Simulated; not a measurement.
# H12N2Si4Zn: single points with varied inputs

How do the results and run time of H12N2Si4Zn respond when the settings are drawn wide?

Computed with an electronic-structure code, Gaussian basis. Level: the settings change from run to run.

## (1) The geometry

The structure was relaxed beforehand with PBE0-D4 in a triple-zeta def2 set.

SMILES `[SiH3][N]([SiH3])[Zn][N]([SiH3])[SiH3]`, 19 atoms, charge 0, spin multiplicity 1.

Atoms are counted from 1 here; the program's logs count them from 0.

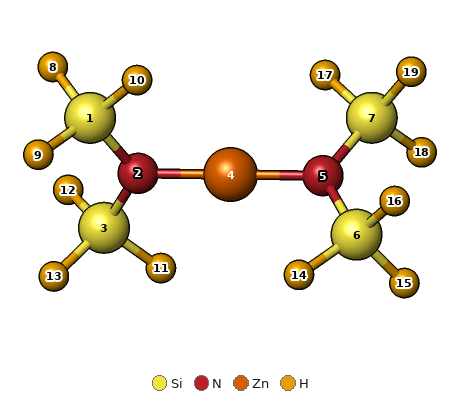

The structure; silicon yellow, nitrogen red, zinc orange, hydrogen amber; atoms are numbered from 1 in the order of the file.

## (2) HF/pcseg-2

in.yaml reads:

```yaml
crystal:
  periodic: [false, false, false]
  atoms:
    - {symbol: Si, position_ang: [3.012590, 0.371421, 0.196832]}
    - {symbol: N, position_ang: [1.666799, -0.705299, 0.208521]}
    - {symbol: Si, position_ang: [1.803857, -2.411949, 0.406581]}
    - {symbol: Zn, position_ang: [-0.001411, 0.000810, 0.001504]}
    - {symbol: N, position_ang: [-1.669821, 0.706511, -0.204995]}
    - {symbol: Si, position_ang: [-2.335117, 0.769994, -1.793714]}
    - {symbol: Si, position_ang: [-2.490209, 1.269373, 1.202439]}
    - {symbol: H, position_ang: [3.765993, 0.337613, 1.481685]}
    - {symbol: H, position_ang: [3.972876, 0.049316, -0.895619]}
    - {symbol: H, position_ang: [2.505520, 1.757652, -0.013763]}
    - {symbol: H, position_ang: [0.436552, -3.004567, 0.346976]}
    - {symbol: H, position_ang: [2.416509, -2.775297, 1.715245]}
    - {symbol: H, position_ang: [2.633011, -3.031298, -0.665180]}
    - {symbol: H, position_ang: [-1.332549, 0.214534, -2.747335]}
    - {symbol: H, position_ang: [-3.585608, -0.031756, -1.907988]}
    - {symbol: H, position_ang: [-2.656576, 2.164878, -2.206395]}
    - {symbol: H, position_ang: [-1.598982, 1.065313, 2.380724]}
    - {symbol: H, position_ang: [-3.761505, 0.530010, 1.441476]}
    - {symbol: H, position_ang: [-2.823830, 2.718443, 1.109306]}
basis:
  gaussian: {orbitals: pcseg-2}
hamiltonian: {xc: {name: HF}}
output: {forces: true}
```

Command:

```bash
> dft run in.yaml --threads 4 --pin off --events-out ev --progress --plain --max-ram 41984MiB --backend cuda --devices 0, --max-vram 37GiB
```

The log of the run (excerpt; [...] marks lines left out):

```text
Functional definition: HF
  name "HF"
  cite "Fock, Z. Phys. 61, 126 (1930) doi:10.1007/BF01340294"
  parent pbe
[...]
2966 factors; their error is unknown
[...]
mean field -82984.49946620 eV, -3049.6241064690 hartree, gradient 4.1e-5 eV, S^2 0.000000; 0 other end points of the search recorded, 0 dependent functions left out
[...]
reference -82984.49946620 eV, -3049.6241064690 hartree; 56, 56 occupied and 364, 364 virtual orbitals, 2966 factors
Total energy: -82984.49946620 eV, -3049.6241064690 hartree
Atom 0 at     3.012590     0.371421     0.196832 Å, force    -0.052377    -0.226174     0.020971 eV/Å
Atom 1 at     1.666799    -0.705299     0.208521 Å, force     0.904064    -0.386052     0.116028 eV/Å
Atom 2 at     1.803857    -2.411949     0.406581 Å, force     0.130654     0.189198    -0.013613 eV/Å
Atom 3 at    -0.001411     0.000810     0.001504 Å, force     0.001796     0.002571    -0.003618 eV/Å
Atom 4 at    -1.669821     0.706511    -0.204995 Å, force    -0.908717     0.380882    -0.108510 eV/Å
Atom 5 at    -2.335117     0.769994    -1.793714 Å, force    -0.050141     0.053719     0.221060 eV/Å
Atom 6 at    -2.490209     1.269373     1.202439 Å, force    -0.027383    -0.016860    -0.227703 eV/Å
Atom 7 at     3.765993     0.337613     1.481685 Å, force    -0.094350     0.040069    -0.203695 eV/Å
Atom 8 at     3.972876     0.049316    -0.895619 Å, force    -0.126412     0.087718     0.168938 eV/Å
Atom 9 at     2.505520     1.757652    -0.013763 Å, force     0.066783    -0.162364     0.025184 eV/Å
Atom 10 at     0.436552    -3.004567     0.346976 Å, force     0.170543     0.066616     0.009469 eV/Å
Atom 11 at     2.416509    -2.775297     1.715245 Å, force    -0.107036     0.016356    -0.203344 eV/Å
Atom 12 at     2.633011    -3.031298    -0.665180 Å, force    -0.141825     0.054928     0.174439 eV/Å
Atom 13 at    -1.332549     0.214534    -2.747335 Å, force    -0.123417     0.067160     0.108035 eV/Å
Atom 14 at    -3.585608    -0.031756    -1.907988 Å, force     0.190912     0.122137    -0.023793 eV/Å
Atom 15 at    -2.656576     2.164878    -2.206395 Å, force     0.046021    -0.222875     0.020578 eV/Å
Atom 16 at    -1.598982     1.065313     2.380724 Å, force    -0.114935     0.026504    -0.140581 eV/Å
Atom 17 at    -3.761505     0.530010     1.441476 Å, force     0.192600     0.126614     0.002749 eV/Å
Atom 18 at    -2.823830     2.718443     1.109306 Å, force     0.043220    -0.220149     0.057408 eV/Å
Dipole moment:     0.000441     0.000556    -0.000813 e Å
```

It took 3.1 s on 1 × H100 (card shared with other runs) with 4 threads of AMD EPYC 7R13, shared host.

Largest force 0.991 eV/Å, dipole 0.01 D.

## (3) r2SCAN/cc-pVTZ-DK

Set apart from the defaults: unrestricted orbitals, D3(BJ) with three-body dispersion.

Changes to in.yaml since step 2:

```diff
@@ -23,4 +23,5 @@
 basis:
-  gaussian: {orbitals: pcseg-2}
-hamiltonian: {xc: {name: HF}}
+  gaussian: {orbitals: cc-pVTZ-DK}
+magnetization: {spin_polarized: true, initial_magnetization: 0}
+hamiltonian: {xc: {name: r2SCAN}, dispersion: d3bjatm}
 output: {forces: true}
```

Launched as before.

The log of the run (excerpt; [...] marks lines left out):

```text
Functional definition: r2SCAN
  name "r2SCAN"
  cite "Furness, Kaplan, Ning, Perdew & Sun, J. Phys. Chem. Lett. 11, 8208 (2020) doi:10.1021/acs.jpclett.0c02405"
  cite "Furness, Kaplan, Ning, Perdew & Sun, J. Phys. Chem. Lett. 11, 9248 (2020) doi:10.1021/acs.jpclett.0c03077"
  parent r2scan
[...]
2672 factors; their error is unknown
[...]
mean field -83623.18088677 eV, -3073.0952157609 hartree, gradient 8.3e-5 eV, S^2 0.000000; 0 other end points of the search recorded, 0 dependent functions left out
[...]
reference -83623.18091226 eV, -3073.0952166977 hartree; 56, 56 occupied and 376, 376 virtual orbitals, 2672 factors
Total energy: -83623.35647885 eV, -3073.1016686509 hartree
Relativity: scalar
Atom 0 at     3.012590     0.371421     0.196832 Å, force     0.165342     0.212119    -0.008804 eV/Å
[...]
Atom 9 at     2.505520     1.757652    -0.013763 Å, force     0.003339     0.010649    -0.001297 eV/Å
Atom 10 at     0.436552    -3.004567     0.346976 Å, force    -0.000217    -0.007466     0.001004 eV/Å
Atom 11 at     2.416509    -2.775297     1.715245 Å, force     0.014526     0.000097     0.012875 eV/Å
Atom 12 at     2.633011    -3.031298    -0.665180 Å, force     0.016009    -0.001895    -0.009719 eV/Å
Atom 13 at    -1.332549     0.214534    -2.747335 Å, force     0.001961    -0.002000    -0.010966 eV/Å
Atom 14 at    -3.585608    -0.031756    -1.907988 Å, force    -0.020328    -0.004849     0.004991 eV/Å
Atom 15 at    -2.656576     2.164878    -2.206395 Å, force    -0.008980     0.019192     0.001474 eV/Å
Atom 16 at    -1.598982     1.065313     2.380724 Å, force    -0.003126     0.001927     0.006467 eV/Å
Atom 17 at    -3.761505     0.530010     1.441476 Å, force    -0.017714    -0.005697    -0.004941 eV/Å
Atom 18 at    -2.823830     2.718443     1.109306 Å, force    -0.008355     0.014571    -0.008228 eV/Å
Dipole moment:     0.000507     0.000704    -0.001001 e Å
```

It took 7.5 s on 1 × H100 (card shared with other runs) with 4 threads of AMD EPYC 7R13, shared host; peak host memory 1.2 GiB.

Largest force 0.637 eV/Å, dipole 0.01 D, ⟨S²⟩ 0.000.

## (4) SPW92/def2-SVPD

Set apart from the defaults: charge +1, multiplicity 2, atoms shaken by 0.15 Å.

in.yaml reads:

```yaml
crystal:
  periodic: [false, false, false]
  atoms:
    - {symbol: Si, position_ang: [2.672100, 0.458805, 0.235292]}
    - {symbol: N, position_ang: [1.505574, -0.887202, 0.080221]}
    - {symbol: Si, position_ang: [1.850809, -2.444543, 0.358721]}
    - {symbol: Zn, position_ang: [0.324865, -0.202113, -0.233162]}
    - {symbol: N, position_ang: [-1.506856, 0.527274, -0.356947]}
    - {symbol: Si, position_ang: [-2.373585, 0.713733, -1.583062]}
    - {symbol: Si, position_ang: [-2.652875, 1.383799, 1.054183]}
    - {symbol: H, position_ang: [3.762316, 0.491807, 1.412752]}
    - {symbol: H, position_ang: [3.868957, 0.151660, -0.908645]}
    - {symbol: H, position_ang: [2.342447, 1.720776, 0.191581]}
    - {symbol: H, position_ang: [0.256519, -2.977028, 0.276383]}
    - {symbol: H, position_ang: [2.538900, -2.699308, 1.667702]}
    - {symbol: H, position_ang: [2.298458, -2.927373, -0.845824]}
    - {symbol: H, position_ang: [-1.522444, 0.250937, -2.853544]}
    - {symbol: H, position_ang: [-3.648711, -0.009300, -1.882275]}
    - {symbol: H, position_ang: [-2.575394, 2.177754, -2.040664]}
    - {symbol: H, position_ang: [-1.733413, 1.082035, 2.001635]}
    - {symbol: H, position_ang: [-3.596137, 0.304429, 1.433267]}
    - {symbol: H, position_ang: [-3.092320, 2.643820, 1.014879]}
basis:
  gaussian: {orbitals: def2-SVPD}
total_charge: 1
magnetization: {spin_polarized: true, initial_magnetization: 1}
hamiltonian: {xc: {name: SPW92}}
```

Command:

```bash
> dft run in.yaml --threads 4 --pin off --events-out ev --progress --plain --max-ram 41984MiB --backend cpu
```

The log of the run:

```text
Functional definition: SPW92
  name "SPW92"
  cite "Dirac, Proc. Camb. Phil. Soc. 26, 376 (1930) doi:10.1017/S0305004100016108"
  cite "Slater, Phys. Rev. 81, 385 (1951) doi:10.1103/PhysRev.81.385"
  cite "Perdew & Wang, Phys. Rev. B 45, 13244 (1992) doi:10.1103/PhysRevB.45.13244"
  exchange = slater_x
  correlation = pw_c
2409 factors; their error is unknown
mean field evaluation 1: about -82798.3150 eV, gradient 1.1e2 eV
mean field evaluation 2: about -82576.4014 eV, gradient 1.9e2 eV
mean field evaluation 4: about -82835.7864 eV, gradient 2.4e1 eV
mean field evaluation 8: about -82838.1241 eV, gradient 1.2e1 eV
mean field evaluation 16: about -82840.1174 eV, gradient 5.1e-2 eV
mean field evaluation 32: about -82838.3935 eV, gradient 9.9e0 eV
mean field evaluation 64: about -82839.0683 eV, gradient 2.8e0 eV
mean field -82840.04964648 eV, -3044.3156735056 hartree, gradient 1.5e-6 eV, S^2 0.752289; 6 other end points of the search recorded, 0 dependent functions left out
reference -82840.04972123 eV, -3044.3156762528 hartree; 56, 55 occupied and 210, 211 virtual orbitals, 2409 factors
Total energy: -82840.04972123 eV, -3044.3156762528 hartree
```

Wall time 18 s (4 threads of AMD EPYC 7R13, shared host).

⟨S²⟩ 0.752.

## (5) PBE0/def2-SVP

This run has a grid of angular degree 47, finite nuclei, the search for lower states set to full.

in.yaml reads:

```yaml
crystal:
  periodic: [false, false, false]
  atoms:
    - {symbol: Si, position_ang: [3.012590, 0.371421, 0.196832]}
    - {symbol: N, position_ang: [1.666799, -0.705299, 0.208521]}
    - {symbol: Si, position_ang: [1.803857, -2.411949, 0.406581]}
    - {symbol: Zn, position_ang: [-0.001411, 0.000810, 0.001504]}
    - {symbol: N, position_ang: [-1.669821, 0.706511, -0.204995]}
    - {symbol: Si, position_ang: [-2.335117, 0.769994, -1.793714]}
    - {symbol: Si, position_ang: [-2.490209, 1.269373, 1.202439]}
    - {symbol: H, position_ang: [3.765993, 0.337613, 1.481685]}
    - {symbol: H, position_ang: [3.972876, 0.049316, -0.895619]}
    - {symbol: H, position_ang: [2.505520, 1.757652, -0.013763]}
    - {symbol: H, position_ang: [0.436552, -3.004567, 0.346976]}
    - {symbol: H, position_ang: [2.416509, -2.775297, 1.715245]}
    - {symbol: H, position_ang: [2.633011, -3.031298, -0.665180]}
    - {symbol: H, position_ang: [-1.332549, 0.214534, -2.747335]}
    - {symbol: H, position_ang: [-3.585608, -0.031756, -1.907988]}
    - {symbol: H, position_ang: [-2.656576, 2.164878, -2.206395]}
    - {symbol: H, position_ang: [-1.598982, 1.065313, 2.380724]}
    - {symbol: H, position_ang: [-3.761505, 0.530010, 1.441476]}
    - {symbol: H, position_ang: [-2.823830, 2.718443, 1.109306]}
basis:
  gaussian: {orbitals: def2-SVP, final_grid: {core_spheres: 20, valence_spheres: 16, degree: 47}, nuclear_model: gaussian}
hamiltonian: {xc: {name: PBE0}}
scf: {lower_state_search: full}
output: {forces: true}
```

Same command.

The log of the run (excerpt; [...] marks lines left out):

```text
Functional definition: PBE0
  name "PBE0"
  cite "Adamo & Barone, J. Chem. Phys. 110, 6158 (1999) doi:10.1063/1.478522"
  cite "Perdew, Burke & Ernzerhof, Phys. Rev. Lett. 77, 3865 (1996) doi:10.1103/PhysRevLett.77.3865"
  parent pbe
[...]
1852 factors; integrals over basis functions are off by at most 1.1e-3 eV
[...]
mean field -83065.00881681 eV, -3052.5827705327 hartree, gradient 1.1e-5 eV, S^2 0.000000; 2 other end points of the search recorded, 0 dependent functions left out
[...]
reference -83065.00886214 eV, -3052.5827721985 hartree; 56, 56 occupied and 135, 135 virtual orbitals, 1852 factors
Total energy: -83065.00886214 eV, -3052.5827721985 hartree
Atom 0 at     3.012590     0.371421     0.196832 Å, force     0.268676     0.137541     0.008979 eV/Å
Atom 1 at     1.666799    -0.705299     0.208521 Å, force    -0.338200     0.142003    -0.044993 eV/Å
[...]
Atom 9 at     2.505520     1.757652    -0.013763 Å, force    -0.042380     0.152526    -0.022435 eV/Å
Atom 10 at     0.436552    -3.004567     0.346976 Å, force    -0.135656    -0.072199    -0.003851 eV/Å
Atom 11 at     2.416509    -2.775297     1.715245 Å, force     0.055378    -0.073530     0.135842 eV/Å
Atom 12 at     2.633011    -3.031298    -0.665180 Å, force     0.077044    -0.099238    -0.105126 eV/Å
Atom 13 at    -1.332549     0.214534    -2.747335 Å, force     0.099492    -0.057016    -0.111617 eV/Å
Atom 14 at    -3.585608    -0.031756    -1.907988 Å, force    -0.134791    -0.084556    -0.048203 eV/Å
Atom 15 at    -2.656576     2.164878    -2.206395 Å, force    -0.038358     0.141373    -0.079397 eV/Å
Atom 16 at    -1.598982     1.065313     2.380724 Å, force     0.082451    -0.016744     0.128470 eV/Å
Atom 17 at    -3.761505     0.530010     1.441476 Å, force    -0.138205    -0.065414     0.059270 eV/Å
Atom 18 at    -2.823830     2.718443     1.109306 Å, force    -0.043198     0.155830     0.025517 eV/Å
Dipole moment:     0.000687     0.001002    -0.001407 e Å
```

It took 12 s on 4 threads of AMD EPYC 7R13, shared host.

Largest force 0.370 eV/Å, dipole 0.01 D.

## (6) rPW86-PBE/cc-pVDZ

Set apart from the defaults: atoms shaken by 0.15 Å, density fitting with def2-universal-jkfit, rVV10 dispersion.

in.yaml reads:

```yaml
crystal:
  periodic: [false, false, false]
  atoms:
    - {symbol: Si, position_ang: [2.785145, 0.052476, 0.268671]}
    - {symbol: N, position_ang: [1.530177, -0.479331, 0.498693]}
    - {symbol: Si, position_ang: [1.757359, -2.315171, 0.570599]}
    - {symbol: Zn, position_ang: [0.119462, 0.185714, -0.032030]}
    - {symbol: N, position_ang: [-1.762812, 0.761143, -0.134250]}
    - {symbol: Si, position_ang: [-2.345618, 0.702294, -1.945752]}
    - {symbol: Si, position_ang: [-2.466615, 1.522841, 1.301121]}
    - {symbol: H, position_ang: [4.109231, 0.353833, 1.387912]}
    - {symbol: H, position_ang: [3.953736, -0.047012, -0.939806]}
    - {symbol: H, position_ang: [2.454592, 1.798859, -0.102896]}
    - {symbol: H, position_ang: [0.457467, -3.156175, 0.437452]}
    - {symbol: H, position_ang: [2.659590, -3.026342, 1.508859]}
    - {symbol: H, position_ang: [2.529352, -3.000927, -0.818766]}
    - {symbol: H, position_ang: [-1.197051, 0.137743, -3.059476]}
    - {symbol: H, position_ang: [-3.485547, 0.054834, -1.696810]}
    - {symbol: H, position_ang: [-2.735688, 2.075059, -2.210586]}
    - {symbol: H, position_ang: [-1.769504, 1.159469, 2.412379]}
    - {symbol: H, position_ang: [-3.674177, 0.728130, 1.318556]}
    - {symbol: H, position_ang: [-2.696478, 2.759491, 1.346232]}
basis:
  gaussian: {orbitals: cc-pVDZ, fitting: {mean_field: def2-universal-jkfit}}
hamiltonian: {xc: {name: rPW86-PBE}, dispersion: rvv10}
output: {forces: true}
```

The command is unchanged.

The log of the run (excerpt; [...] marks lines left out):

```text
Functional definition: rPW86-PBE+rVV10
  name "rPW86-PBE+rVV10"
  cite "Murray, Lee & Langreth, J. Chem. Theory Comput. 5, 2754 (2009) doi:10.1021/ct900365q"
  cite "Perdew, Burke & Ernzerhof, Phys. Rev. Lett. 77, 3865 (1996) doi:10.1103/PhysRevLett.77.3865"
  cite "Vydrov & Van Voorhis, J. Chem. Phys. 133, 244103 (2010) doi:10.1063/1.3521275"
  cite "Sabatini, Gorni & de Gironcoli, Phys. Rev. B 87, 041108(R) (2013) doi:10.1103/PhysRevB.87.041108"
  parent "pbe"
[...]
1146 factors; integrals over basis functions are off by at most 4.2e-1 eV
[...]
mean field -83148.81601179 eV, -3055.6626281415 hartree, gradient 2.0e-5 eV, S^2 0.000000; 0 other end points of the search recorded, 0 dependent functions left out
[...]
reference -83148.81618884 eV, -3055.6626346480 hartree; 56, 56 occupied and 147, 147 virtual orbitals, 1146 factors
Total energy: -83148.81618884 eV, -3055.6626346480 hartree
[...]
Atom 9 at     2.454592     1.798859    -0.102896 Å, force     0.219753    -1.940277     0.457342 eV/Å
Atom 10 at     0.457467    -3.156175     0.437452 Å, force     0.289113     0.829162     0.400110 eV/Å
Atom 11 at     2.659590    -3.026342     1.508859 Å, force     0.113131     0.606054     0.899736 eV/Å
Atom 12 at     2.529352    -3.000927    -0.818766 Å, force    -0.907232     1.447678     1.430820 eV/Å
Atom 13 at    -1.197051     0.137743    -3.059476 Å, force    -1.499834     0.543736     1.535765 eV/Å
Atom 14 at    -3.485547     0.054834    -1.696810 Å, force    -3.442933    -2.515549    -0.127895 eV/Å
Atom 15 at    -2.735688     2.075059    -2.210586 Å, force    -0.069255     0.988133    -0.782359 eV/Å
Atom 16 at    -1.769504     1.159469     2.412379 Å, force     1.956291    -0.832314     2.640906 eV/Å
Atom 17 at    -3.674177     0.728130     1.318556 Å, force    -1.468972    -0.257418     0.386545 eV/Å
Atom 18 at    -2.696478     2.759491     1.346232 Å, force    -1.210893     7.005426    -0.048849 eV/Å
Dipole moment:    -0.536307    -0.343214    -0.066137 e Å
```

It took 9 s on 4 threads of AMD EPYC 7R13, shared host.

Largest force 29.191 eV/Å, dipole 3.07 D.

## (7) wB97M-V/def2-mTZVPP

in.yaml reads:

```yaml
crystal:
  periodic: [false, false, false]
  atoms:
    - {symbol: Si, position_ang: [3.012590, 0.371421, 0.196832]}
    - {symbol: N, position_ang: [1.666799, -0.705299, 0.208521]}
    - {symbol: Si, position_ang: [1.803857, -2.411949, 0.406581]}
    - {symbol: Zn, position_ang: [-0.001411, 0.000810, 0.001504]}
    - {symbol: N, position_ang: [-1.669821, 0.706511, -0.204995]}
    - {symbol: Si, position_ang: [-2.335117, 0.769994, -1.793714]}
    - {symbol: Si, position_ang: [-2.490209, 1.269373, 1.202439]}
    - {symbol: H, position_ang: [3.765993, 0.337613, 1.481685]}
    - {symbol: H, position_ang: [3.972876, 0.049316, -0.895619]}
    - {symbol: H, position_ang: [2.505520, 1.757652, -0.013763]}
    - {symbol: H, position_ang: [0.436552, -3.004567, 0.346976]}
    - {symbol: H, position_ang: [2.416509, -2.775297, 1.715245]}
    - {symbol: H, position_ang: [2.633011, -3.031298, -0.665180]}
    - {symbol: H, position_ang: [-1.332549, 0.214534, -2.747335]}
    - {symbol: H, position_ang: [-3.585608, -0.031756, -1.907988]}
    - {symbol: H, position_ang: [-2.656576, 2.164878, -2.206395]}
    - {symbol: H, position_ang: [-1.598982, 1.065313, 2.380724]}
    - {symbol: H, position_ang: [-3.761505, 0.530010, 1.441476]}
    - {symbol: H, position_ang: [-2.823830, 2.718443, 1.109306]}
basis:
  gaussian: {orbitals: def2-mTZVPP}
hamiltonian: {xc: {name: wB97M-V}}
output: {forces: true}
```

The command is unchanged.

The log of the run (excerpt; [...] marks lines left out):

```text
Functional definition: wB97M-V
  name "wB97M-V"
  cite "Mardirossian & Head-Gordon, J. Chem. Phys. 144, 214110 (2016) doi:10.1063/1.4952647"
  cite "Becke, J. Chem. Phys. 107, 8554 (1997) doi:10.1063/1.475007"
  cite "Vydrov & Van Voorhis, J. Chem. Phys. 133, 244103 (2010) doi:10.1063/1.3521275"
  # Of w^i u^j: cxij and so on, Table III.
[...]
  gx(w, u) = 1 - cx + cx01*u + cx10*w
  gss(w, u) = css00 + css04*u^4 + css10*w + css20*w^2 + css43*w^4*u^3
  gos(w, u) = cos00 + cos10*w + (cos20 + cos21*u)*w^2 + (cos60 + cos61*u)*w^6
[...]
      + integral(e_c_pw_mod_opposite_spin*gos(b97_w_opposite, b97_u_opposite)) + vv10(b, c)
2375 factors; integrals over basis functions are off by at most 1.3e-3 eV
700 factors; integrals over basis functions are off by at most 2.7e-6 eV
[...]
Atom 9 at     2.505520     1.757652    -0.013763 Å, force     0.042279    -0.126808     0.018645 eV/Å
Atom 10 at     0.436552    -3.004567     0.346976 Å, force     0.127385     0.059454     0.005452 eV/Å
Atom 11 at     2.416509    -2.775297     1.715245 Å, force    -0.062940     0.037496    -0.136886 eV/Å
Atom 12 at     2.633011    -3.031298    -0.665180 Å, force    -0.085695     0.064026     0.112540 eV/Å
Atom 13 at    -1.332549     0.214534    -2.747335 Å, force    -0.088082     0.049804     0.089136 eV/Å
Atom 14 at    -3.585608    -0.031756    -1.907988 Å, force     0.127657     0.083632     0.011834 eV/Å
Atom 15 at    -2.656576     2.164878    -2.206395 Å, force     0.032302    -0.142856     0.042279 eV/Å
Atom 16 at    -1.598982     1.065313     2.380724 Å, force    -0.081578     0.017286    -0.113508 eV/Å
Atom 17 at    -3.761505     0.530010     1.441476 Å, force     0.132042     0.077942    -0.025067 eV/Å
Atom 18 at    -2.823830     2.718443     1.109306 Å, force     0.033592    -0.151385     0.009964 eV/Å
Dipole moment:     0.000430     0.000576    -0.000828 e Å
```

Wall time 21 s (4 threads of AMD EPYC 7R13, shared host); peak memory 1.5 GiB.

Largest force 0.317 eV/Å, dipole 0.01 D.

## (8) CCSD/cc-pVTZ-DK

Changes to in.yaml since step 7:

```diff
@@ -23,4 +23,4 @@
 basis:
-  gaussian: {orbitals: def2-mTZVPP}
-hamiltonian: {xc: {name: wB97M-V}}
-output: {forces: true}
+  gaussian: {orbitals: cc-pVTZ-DK}
+hamiltonian: {xc: {name: HF}}
+correlation: {method: ccsd}
```

Command:

```bash
> dft run in.yaml --threads 4 --pin off --events-out ev --progress --plain --max-ram 41984MiB --backend cuda --devices 0, --max-vram 37GiB
```

The log of the run (excerpt; [...] marks lines left out):

```text
Functional definition: HF
  name "HF"
  cite "Fock, Z. Phys. 61, 126 (1930) doi:10.1007/BF01340294"
  parent pbe
[...]
2576 factors; integrals over basis functions are off by at most 1.2e-3 eV
[...]
mean field -83499.70193920 eV, -3068.5574481350 hartree, gradient 2.5e-6 eV, S^2 0.000000; 0 other end points of the search recorded, 0 dependent functions left out
27 core orbitals not correlated, not the lowest: weight in the atoms' cores, before any rotation towards them, 1.000 or more for the frozen orbitals, at most 0.000 for the correlated occupied ones
reference -83499.70193920 eV, -3068.5574481350 hartree; 29, 29 occupied and 376, 376 virtual orbitals, 2576 factors
second order -49.96067962 eV of doubles, -0.00000000 eV of singles
cycle   1  -47.37051859 eV  change     2.6e0 eV  update   1.9e-1
[...]
cycle  12  -49.62308558 eV  change   -7.8e-6 eV  update   6.0e-6
Total energy: -83549.32502478 eV, -3070.3810628942 hartree
Relativity: scalar
```

Wall time 22 s (1 × H100 (card shared with other runs) with 4 threads of AMD EPYC 7R13, shared host).

T1 0.014.

(Continued in part 2 of 2.)
